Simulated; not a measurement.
**Charge state +1 of Mn_B in B (R-3m)**

Wanted: the geometry of Mn_B at charge +1 in B (R-3m), and the states that it brings. We take a cell of 96 host atoms with 1 B taken out and 1 Mn put in.

Calculated with an electronic-structure code; plane-wave PAW DFT, PBEsol; relaxation and single points of a defect supercell at fixed charge in a uniform background.

**1. Set-up**

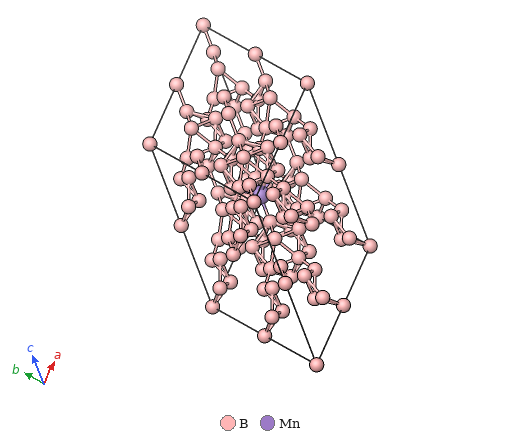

The starting structure, seen from a free direction (boron pink, manganese light purple). Bonds to atoms that aren't drawn are left out. Some periodic images of atoms are drawn too.

The cell holds 96 atoms: 95 B and 1 Mn. Its edges and angles: a = 10.057 Å, b = 10.057 Å, c = 10.057 Å, α = 58.0°, β = 58.0°, γ = 58.0°. It derives from B (space group R-3m). Nearest the centre at fractional (0.505, 0.505, 0.327): Mn74 at 0.00 Å, B6 at 1.67 Å, B39 at 1.74 Å, B61 at 1.74 Å, B80 at 1.79 Å, B35 at 1.79 Å, B58 at 1.79 Å, B67 at 2.86 Å. The cell carries charge +1.

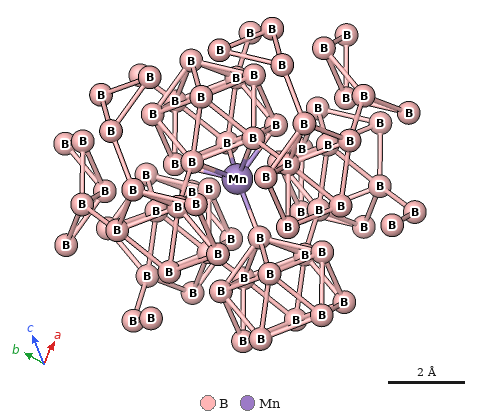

The atoms within 5 Å of the centre.

Screening for the image-charge correction: ε∞ = (10.40, 10.40, 7.74), ε0 = (10.57, 10.57, 7.78), computed on the host (DFPT, PBEsol).

The cell's shortest repeat is 9.8 Å.

The total moment is held at 1 μB.

**2. Relaxing the atoms, PBEsol**

Each atom starts 0.05 Å or so off its site in a random direction: a symmetric start keeps its symmetry, and would miss off-centre moves and Jahn–Teller distortions. Forces are taken at the zone centre alone. The cell holds 1 electron fewer than the neutral one, with a uniform background that keeps it neutral on the whole. The electron count is odd, so at least one spin is unpaired; this run locks the moment at 1 μB.

Input file qp1_M1.relax/input.yaml:

```yaml
crystal:
  lattice:
    - [2.43825083, 1.40772477, 4.16655833]
    - [-2.43825083, 1.40772477, 4.16655833]
    - [0.0, -2.81544954, 4.16655833]
  atoms:
    - { symbol: B, position: [0.01061443, 0.65382878, 0.01061443] }
    - { symbol: B, position: [0.01061443, 0.01061443, 0.65382878] }
    - { symbol: B, position: [0.65382878, 0.01061443, 0.01061443] }
    - { symbol: B, position: [0.34617122, 0.98938557, 0.98938557] }
    - { symbol: B, position: [0.98938557, 0.34617122, 0.98938557] }
    - { symbol: B, position: [0.98938557, 0.98938557, 0.34617122] }
    - { symbol: B, position: [0.22158663, 0.62980954, 0.22158663] }
    - { symbol: B, position: [0.22158663, 0.22158663, 0.62980954] }
    - { symbol: B, position: [0.62980954, 0.22158663, 0.22158663] }
    - { symbol: B, position: [0.37019046, 0.77841337, 0.77841337] }
    - { symbol: B, position: [0.77841337, 0.37019046, 0.77841337] }
    - { symbol: B, position: [0.77841337, 0.77841337, 0.37019046] }
  supercell: [2, 2, 2]
  defects: [{ substitution: { at: 73, symbol: Mn } }]
total_charge: 1
basis:
  ecutwfc: 420
  xc_grid: 2
hamiltonian:
  xc: pbesol
kpoints:
  mp_grid: { grid: [1, 1, 1] }
magnetization:
  spin_polarized: true
  initial_magnetization: 1
  spin_locking: { lock_magnetization: hard }
scf:
  occupations: { method: fixed }
  max_iter: 60
output:
  forces: true
  charged_corrections: { epsilon: [10.4, 10.4, 7.74], static_epsilon: [10.57, 10.57, 7.78] }
relax:
  f_tol: 0.02
  max_steps: 80
  random_displacement: { amplitude: 0.05, seed: 575 }
checkpoint:
  write: "../qp1_M1.relax.run"
  compress: false
  write_wavefunctions: true
  write_every: 100000
```

Run with:

```
$ dft run input.yaml --threads 4 --pin off --max-ram 6594MiB --backend cpu --events-out ev --progress --plain --runs-dir out
```

Numbers of over 12 decimals in the logs are rounded to 6 here.

What it wrote:

```text
[... repeated set-up lines and file paths are left out, and long positions are rounded to six places ...]
Engine: dft, aarch64-unknown-linux-gnu
Pseudopotentials: kind: paw
Pseudopotential: B, paw, valence charge 3, recommended cutoff 420 eV (normal), B.paw
Pseudopotential: Mn, paw, valence charge 15, recommended cutoff 420 eV (normal), Mn.paw
Functional definition: PBEsol
  exchange = pbesol_x
  correlation = pbesol_c
Crystal: 96 atoms, lattice volume = 686.459 Å³
Basis set: ecut = 420 eV, 13449 PW (Γ), exchange–correlation on 144×144×144 points (8 copies of the dense FFT grid, shifted against one another)
Bands: 246, of which v1, the nominal top of the filled ones, is band 150 counted from 1 (149 counted from 0)
Symmetry: 1 space group operations
k-points: 1
Non-local potential: B, projectors of the file, l = 0: 2, l = 1: 2, l = 2: 1
Non-local potential: Mn, projectors of the file, l = 0: 3, l = 1: 2, l = 2: 3, l = 3: 1
PAW form: soft (Blöchl's): semilocal exchange-correlation on the pseudo side does not see the compensation charge
PAW frozen core: B, regenerated for the run's functional, and the local potential with it (the file was generated under x = pbe(κ = 0.804, μ = 0.219515), c = pbe(β = 0.066725))
PAW frozen core: Mn, regenerated for the run's functional, and the local potential with it (the file was generated under x = pbe(κ = 0.804, μ = 0.219515), c = pbe(β = 0.066725))
PAW one-centre angular grid: B, 110 points (default); XC on 64 Gauss nodes
PAW one-centre angular grid: Mn, 590 points (default); XC on 64 Gauss nodes
Initial density: superposition of atomic densities (chi_scale 0.1, normalization cell, long waves kept (reshape's long-wave potential 0.19 eV rms))
Starting moments: Σ|m| = 1 μB on 96 of 96 sites
Initial wavefunctions: pseudopotential atomic-orbital guess
Functional: x = pbesol(κ = 0.804, μ = 0.123457), c = pbesol(β = 0.046)
SCF iter   1: F=—  HF=-18420.471933 eV  |F-HF|=—  |Δ(HF+E_count)|=         —  Δρ=7.18e-2 (↑7.18e-2 ↓6.81e-2)  dr2=2.48e2  dr2_m=6.00e-2  M=1.000 μB ∫|m|=1.001 μB  β_m=0.30  ethr=3.10e-3  ⟨swp⟩=5.0  Hψ=2001  notcnv=0  defer=188
preconditioner: auto → Resta (q_TF=auto, 2.375 Å⁻¹)  ε∞=4.6  [insulator: Δε(μ)=0.164 eV  Ē_g=12.798 eV  n_scr=168 (ndim 8)  ℏωp=24.2 eV  f_vac=0.000  ε∞_Penn≈4.6]
spin=Collinear: Resta preconditioning applied to the charge; magnetization (m = ρ↑ − ρ↓) channel mixes plain (no charge-response kernel on spin).
SCF iter   2: F=—  HF=-18396.813171 eV  |F-HF|=—  |Δ(HF+E_count)|=    2.37e1  Δρ=6.44e-2 (↑6.06e-2 ↓6.44e-2)  dr2=1.23e2  dr2_m=9.19e-2  M=1.000 μB ∫|m|=1.012 μB  β_m=0.28  ethr=3.10e-3  ⟨swp⟩=3.5  Hψ=856  notcnv=0  defer=186
SCF iter   3: F=—  HF=-18383.121187 eV  |F-HF|=—  |Δ(HF+E_count)|=    1.37e1  Δρ=3.07e-2 (↑3.07e-2 ↓3.05e-2)  dr2=4.03e1  dr2_m=1.46e-2  M=1.000 μB ∫|m|=1.013 μB  β_m=0.37  ethr=3.10e-3  ⟨swp⟩=3.0  Hψ=825  notcnv=0  defer=183
SCF iter   4: F=—  HF=-18372.323225 eV  |F-HF|=—  |Δ(HF+E_count)|=    1.08e1  Δρ=1.23e-2 (↑1.23e-2 ↓1.19e-2)  dr2=7.27e0  dr2_m=3.77e-3  M=1.000 μB ∫|m|=1.079 μB  β_m=0.40  ethr=3.10e-3  ⟨swp⟩=2.0  Hψ=728  notcnv=0  defer=181
SCF iter   5: F=—  HF=-18370.319797 eV  |F-HF|=—  |Δ(HF+E_count)|=    2.00e0  Δρ=4.35e-3 (↑4.14e-3 ↓4.35e-3)  dr2=5.61e-1  dr2_m=1.33e-2  M=1.000 μB ∫|m|=1.135 μB  β_m=0.66  ethr=2.43e-3  ⟨swp⟩=3.0  Hψ=535  notcnv=0  defer=186
SCF iter   6: F=—  HF=-18370.230816 eV  |F-HF|=—  |Δ(HF+E_count)|=   8.90e-2  Δρ=2.53e-3 (↑1.92e-3 ↓2.53e-3)  dr2=1.61e-1  dr2_m=1.02e-3  M=1.000 μB ∫|m|=1.141 μB  β_m=0.67  ethr=1.88e-4  ⟨swp⟩=2.5  Hψ=819  notcnv=0  defer=186
SCF iter   7: F=—  HF=-18370.225557 eV  |F-HF|=—  |Δ(HF+E_count)|=   5.26e-3  Δρ=1.06e-3 (↑8.85e-4 ↓1.06e-3)  dr2=2.89e-2  dr2_m=3.10e-4  M=1.000 μB ∫|m|=1.147 μB  β_m=0.81  ethr=5.38e-5  ⟨swp⟩=3.0  Hψ=623  notcnv=0  defer=189
SCF iter   8: F=—  HF=-18370.225854 eV  |F-HF|=—  |Δ(HF+E_count)|=   2.96e-4  Δρ=2.38e-4 (↑2.33e-4 ↓2.38e-4)  dr2=2.15e-3  dr2_m=2.53e-5  M=1.000 μB ∫|m|=1.148 μB  β_m=0.84  ethr=9.65e-6  ⟨swp⟩=3.0  Hψ=385  notcnv=0  defer=189
SCF iter   9: F=—  HF=-18370.226390 eV  |F-HF|=—  |Δ(HF+E_count)|=   5.36e-4  Δρ=1.23e-4 (↑1.18e-4 ↓1.23e-4)  dr2=4.69e-4  dr2_m=4.74e-6  M=1.000 μB ∫|m|=1.150 μB  β_m=0.88  ethr=7.19e-7  ⟨swp⟩=2.5  Hψ=683  notcnv=0  defer=189
SCF iter  10: F=—  HF=-18370.226402 eV  |F-HF|=—  |Δ(HF+E_count)|=   1.19e-5  Δρ=2.52e-5 (↑2.52e-5 ↓1.98e-5)  dr2=2.83e-5  dr2_m=4.76e-7  M=1.000 μB ∫|m|=1.152 μB  β_m=0.86  ethr=1.57e-7  ⟨swp⟩=2.0  Hψ=617  notcnv=0  defer=189
SCF iter  11: F=—  HF=-18370.226401 eV  |F-HF|=—  |Δ(HF+E_count)|=   1.04e-6  Δρ=9.30e-6 (↑6.59e-6 ↓9.30e-6)  dr2=3.64e-6  dr2_m=1.19e-7  M=1.000 μB ∫|m|=1.152 μB  β_m=0.85  ethr=3.34e-9  ⟨swp⟩=4.0  Hψ=1100  notcnv=0
SCF iter  12: F=-18370.226401 eV  HF=-18370.226401 eV  |F-HF|=2.51e-7  |Δ(HF+E_count)|=   6.85e-8  Δρ=3.74e-6 (↑2.61e-6 ↓3.74e-6)  dr2=3.52e-7  dr2_m=9.94e-9  M=1.000 μB ∫|m|=1.153 μB  ethr=1.22e-9  ⟨swp⟩=3.0  Hψ=1097  notcnv=0
SCF 1 converged in 12 iterations: F = -18370.226401 eV  dr2 = 3.52e-7
  greatest PAW one-centre occupation: 1.004 electrons in one spin orbital (limit 2), on the Mn atom at site 73 (counted from 0), in its partial waves of l = 1
relax step   1: F+E_penalty+E_count = -18370.22640050 eV  Δ(F+E_penalty+E_count) = +0.000e0 eV  max|allowed force component| = 8.645e0 eV/Å  Δτ_max = 0.0000 Å  (12 SCF iters, dr2 threshold 1.00e-5 eV, accepted)
[... the SCF cycles and remarks between the steps are left out from here to the last step ...]
relax step   2: F+E_penalty+E_count = -18374.32292580 eV  Δ(F+E_penalty+E_count) = -4.097e0 eV  max|allowed force component| = 5.562e0 eV/Å  Δτ_max = 0.1337 Å  (9 SCF iters, dr2 threshold 1.00e-4 eV, accepted)
relax step   3: F+E_penalty+E_count = -18376.17237257 eV  Δ(F+E_penalty+E_count) = -1.849e0 eV  max|allowed force component| = 1.411e0 eV/Å  Δτ_max = 0.2000 Å  (9 SCF iters, dr2 threshold 1.00e-4 eV, accepted)
relax step   4: F+E_penalty+E_count = -18376.23469291 eV  Δ(F+E_penalty+E_count) = -6.232e-2 eV  max|allowed force component| = 2.954e0 eV/Å  Δτ_max = 0.2000 Å  (9 SCF iters, dr2 threshold 1.00e-4 eV, accepted)
relax step   5: F+E_penalty+E_count = -18376.41843629 eV  Δ(F+E_penalty+E_count) = -1.837e-1 eV  max|allowed force component| = 1.525e0 eV/Å  Δτ_max = 0.2000 Å  (10 SCF iters, dr2 threshold 1.00e-4 eV, accepted)
relax step   6: F+E_penalty+E_count = -18376.51681618 eV  Δ(F+E_penalty+E_count) = -9.838e-2 eV  max|allowed force component| = 1.811e-1 eV/Å  Δτ_max = 0.0708 Å  (8 SCF iters, dr2 threshold 1.00e-4 eV, accepted)
relax step   7: F+E_penalty+E_count = -18376.51672523 eV  Δ(F+E_penalty+E_count) = +9.095e-5 eV  max|allowed force component| = 7.970e-2 eV/Å  Δτ_max = 0.0285 Å  (8 SCF iters, dr2 threshold 2.05e-6 eV, rejected (line search))
relax step   8: F+E_penalty+E_count = -18376.51681793 eV  Δ(F+E_penalty+E_count) = -1.754e-6 eV  max|allowed force component| = 1.819e-1 eV/Å  Δτ_max = 0.0000 Å  (9 SCF iters, accepted)
relax step   9: F+E_penalty+E_count = -18376.51672053 eV  Δ(F+E_penalty+E_count) = +9.740e-5 eV  max|allowed force component| = 7.965e-2 eV/Å  Δτ_max = 0.0285 Å  (8 SCF iters, dr2 threshold 2.07e-6 eV, rejected (line search))
relax step  10: F+E_penalty+E_count = -18376.52186782 eV  Δ(F+E_penalty+E_count) = -5.050e-3 eV  max|allowed force component| = 2.713e-2 eV/Å  Δτ_max = 0.0125 Å  (9 SCF iters, accepted)
SCF iter   1: F=—  HF=-18376.521740 eV  |F-HF|=—  |Δ(HF+E_count)|=         —  Δρ=9.61e-5 (↑8.96e-5 ↓9.61e-5)  dr2=2.07e-4  dr2_m=1.34e-5  M=1.000 μB ∫|m|=1.494 μB  β_m=0.30  ethr=5.80e-7  ⟨swp⟩=4.0  Hψ=913  notcnv=0  defer=189
SCF iter   2: F=—  HF=-18376.521700 eV  |F-HF|=—  |Δ(HF+E_count)|=   3.96e-5  Δρ=7.11e-5 (↑6.68e-5 ↓7.11e-5)  dr2=9.77e-5  dr2_m=6.93e-6  M=1.000 μB ∫|m|=1.494 μB  β_m=0.49  ethr=6.92e-8  ⟨swp⟩=1.0  Hψ=508  notcnv=0  defer=175
SCF iter   3: F=—  HF=-18376.522059 eV  |F-HF|=—  |Δ(HF+E_count)|=   3.58e-4  Δρ=1.32e-4 (↑1.13e-4 ↓1.32e-4)  dr2=5.31e-4  dr2_m=2.66e-6  M=1.000 μB ∫|m|=1.494 μB  β_m=0.36  ethr=3.27e-8  ⟨swp⟩=3.0  Hψ=621  notcnv=0  defer=176  recentre
SCF iter   4: F=—  HF=-18376.522030 eV  |F-HF|=—  |Δ(HF+E_count)|=   2.91e-5  Δρ=1.27e-5 (↑1.16e-5 ↓1.27e-5)  dr2=3.13e-6  dr2_m=2.48e-7  M=1.000 μB ∫|m|=1.493 μB  β_m=0.51  ethr=3.27e-8  ⟨swp⟩=2.0  Hψ=615  notcnv=0  defer=175
SCF iter   5: F=—  HF=-18376.522029 eV  |F-HF|=—  |Δ(HF+E_count)|=   4.18e-7  Δρ=3.90e-6 (↑2.47e-6 ↓3.90e-6)  dr2=2.60e-7  dr2_m=1.53e-8  M=1.000 μB ∫|m|=1.493 μB  β_m=0.59  ethr=1.05e-9  ⟨swp⟩=2.5  Hψ=616  notcnv=0  defer=175
iter 6 did not close the SCF: its close was put off for a magnetic moment that had not settled (scf_convergence_deferred on its scf_iter line)
SCF iter   6: F=-18376.522029 eV  HF=-18376.522029 eV  |F-HF|=1.13e-9  |Δ(HF+E_count)|=   1.01e-8  Δρ=1.10e-6 (↑1.10e-6 ↓7.62e-7)  dr2=9.77e-9  dr2_m=3.38e-9  M=1.000 μB ∫|m|=1.493 μB  β_m=0.73  ethr=3.34e-11  ⟨swp⟩=3.5  Hψ=1099  notcnv=0
SCF iter   7: F=-18376.522029 eV  HF=-18376.522029 eV  |F-HF|=1.88e-9  |Δ(HF+E_count)|=   2.98e-9  Δρ=6.57e-7 (↑2.42e-7 ↓6.57e-7)  dr2=2.97e-9  dr2_m=1.06e-9  M=1.000 μB ∫|m|=1.493 μB  ethr=3.27e-12  ⟨swp⟩=1.5  Hψ=1116  notcnv=0
SCF 11 converged in 7 iterations: F = -18376.522029 eV  dr2 = 2.97e-9
relax step  11: F+E_penalty+E_count = -18376.52202913 eV  Δ(F+E_penalty+E_count) = -1.613e-4 eV  max|allowed force component| = 1.245e-2 eV/Å  Δτ_max = 0.0017 Å  (7 SCF iters, accepted)
NSCF: frozen V_eff on 1 k-points
the band table was solved once a step of the walk had ended and its energy, with any forces and stress, was formed, with the checks that follow a solve (2500 applications of the Hamiltonian). They found nothing against the state; [...]
SCF converged after 7 iterations
Stability checked in part: among states of this total moment the steps that led to this state did not find it unstable. No probe was made; neither looks for a lower state of another moment (fixed_total_moment; see scf.lower_state_search)
Magnetization: 1.0000 μB (150.0000 up, 149.0000 down)
Absolute magnetization: 1.5008 μB (∫|ρ↑−ρ↓|, with the PAW one-centre terms)
Spin contamination: 0.0424 ħ² per cell (⟨S²⟩ above its minimum at these occupations)
Per-site moments (μB) at R_I (Å): [(0.00216317, 0.691385), (-0.0016657, 0.693523), (0.00215547, 0.691404), [... 93 left out ...]
Free energy (F): -18376.522029 eV
Harris-Foulkes:  -18376.522029 eV  (|F-HF|=1.88e-9)
Internal energy: -18376.522029 eV  (E = F + TS)
E sigma→0 (E₀):  -18376.522029 eV
Fermi energy:    9.533831 (↑ 9.533831, ↓ 9.368888) eV
--- Per-component energies (eV) ---
  E_band       = 502.675894
  E_kinetic    = 5061.226404
  E_local      = -6037.038554  (includes V_loc(G=0)·N_el)
  E_nonlocal   = 1318.311768
  E_hartree    = 2258.705557
  E_xc         = -3179.801262
  E_vxc        = -3800.830960  (∫ρ·V_xc dr)
  E_paw        = -8441.958722  (= ΣΔE_a)
  E_vpaw       = -556.400787  (= ΣTr[D̂ρ^β])
  E_aug_tail   = -0.000288  (compensation charges beyond the density's cutoff)
  E_ewald      = -9357.534122
  E_core_change = 1.567189  (= ΣΔE_core)
  E_smearing   = -0.000000  (= −TS)
  E_closure    = 0.000000  (closes the sum)
  E_deformation_potential = 19.293790  (in the stress; not in F)
  Σ components = -18376.522029   (vs F -18376.522029, Δ=0.00e0)
--- Forces (eV/Å), atoms counted from 1 ---
  atom   1  B     -0.00128967     0.00201757     0.00002549
  atom   2  B     -0.00058864    -0.00218446     0.00244942
  [... 3 atoms left out ...]
  atom   6  B      0.00480049     0.00120102    -0.00159859
  [... 17 atoms left out ...]
  atom  24  B      0.00095104     0.00099146    -0.00109406
  [... 10 atoms left out ...]
  atom  35  B      0.00280586     0.00122817     0.00192439
  [... 3 atoms left out ...]
  atom  39  B      0.00400316     0.00092973     0.00203908
  [... 5 atoms left out ...]
  atom  45  B      0.00181804    -0.00133013    -0.00044972
  [... 12 atoms left out ...]
  atom  58  B     -0.00403947     0.00291365     0.00074599
  [... 2 atoms left out ...]
  atom  61  B     -0.00459583     0.00136211     0.00425188
  [... 5 atoms left out ...]
  atom  67  B     -0.00113974     0.00070525    -0.00077452
  [... 6 atoms left out ...]
  atom  74  Mn    -0.00461204    -0.01245426     0.00080320
  [... 5 atoms left out ...]
  atom  80  B      0.00044491    -0.00028444    -0.00341782
  [... 16 atoms left out ...]
  max |Σ_I F_I| component: 1.81e-5 eV/Å
--- Charged-cell corrections in eV (Makov–Payne, q = +1.000 e, ε = [10.570, 10.570, 7.780]) ---
  F (periodic)     = -18376.522029  (uncorrected; the corrections below are reported, never added to it)
  E_corr1          = +0.245319  (monopole, q²α_M/2ε̄L, of the cell on which ε is isotropic)
  F Makov-Payne    = -18376.276710  (F + E_corr1; no measured alignment; for a localised charge, not one spread in a band: unchecked)
  no potential alignment in this run, which stands beside a crystal: run the host's input off dft write-host-input, and read the two finished runs by dft place-levels (neither reads a slab, a wire or a sheet, whose cell leaves a vacuum)
--- Band table (eV) ---
  k-point 0 ↑: bands = ["-69.2377", "-38.4794", "-38.1339", "-38.0121", [... 238 left out ...] "18.9296", "18.9798", "19.0163", "19.0411"]
  k-point 0 ↓: bands = ["-68.3591", "-37.8530", "-37.1324", "-37.0573", [... 238 left out ...] "18.9346", "18.9898", "19.0258", "19.0478"]
--- Relaxed structure (11 steps of the walk, 9 accepted, 0 SCFs on fresh bases) ---
  F+E_penalty+E_count = -18376.52202913 eV   max|allowed force component| = 1.245e-2 eV/Å
  atoms:
    - { symbol: B, position: [0.002656, 0.326288, 0.009224] }
    - { symbol: B, position: [0.005600, 0.005463, 0.328254] }
    [... 3 atoms left out ...]
    - { symbol: B, position: [0.486203, 0.486398, 0.147422] }
    [... 17 atoms left out ...]
    - { symbol: B, position: [0.386101, 0.386040, 0.691284] }
    [... 10 atoms left out ...]
    - { symbol: B, position: [0.385370, 0.691077, 0.396382] }
    [... 3 atoms left out ...]
    - { symbol: B, position: [0.327721, 0.507782, 0.510943] }
    [... 5 atoms left out ...]
    - { symbol: B, position: [0.312212, 0.611495, 0.618045] }
    [... 12 atoms left out ...]
    - { symbol: B, position: [0.691242, 0.385176, 0.396427] }
    [... 2 atoms left out ...]
    - { symbol: B, position: [0.507861, 0.327601, 0.510985] }
    [... 5 atoms left out ...]
    - { symbol: B, position: [0.611562, 0.312089, 0.618103] }
    [... 6 atoms left out ...]
    - { symbol: Mn, position: [0.515629, 0.515407, 0.293889] }
    [... 5 atoms left out ...]
    - { symbol: B, position: [0.617511, 0.617395, 0.318636] }
    [... 16 atoms left out ...]
```

It took 1.8 min on 4 threads of Arm Neoverse V2, shared host; peak memory 1.4 GiB.

(Part 1 of 2 ends here.)

[Logs are printed without paths, hosts, clocks, repeated set-up lines and the standing remarks that a program may print on its own settings, such as how far it seeks lower states.]

[Hosts, paths, dates, database ids (printed as entryN), source tags and the programs' standing remarks are cut or masked in the printed files.]

[A defect's name tells the site on which it was built; relaxed atoms can leave that site.]

[For some hosts the program warned that the k-mesh of the response run may be too coarse for force constants and the static dielectric constant; such warnings are not shown here.]
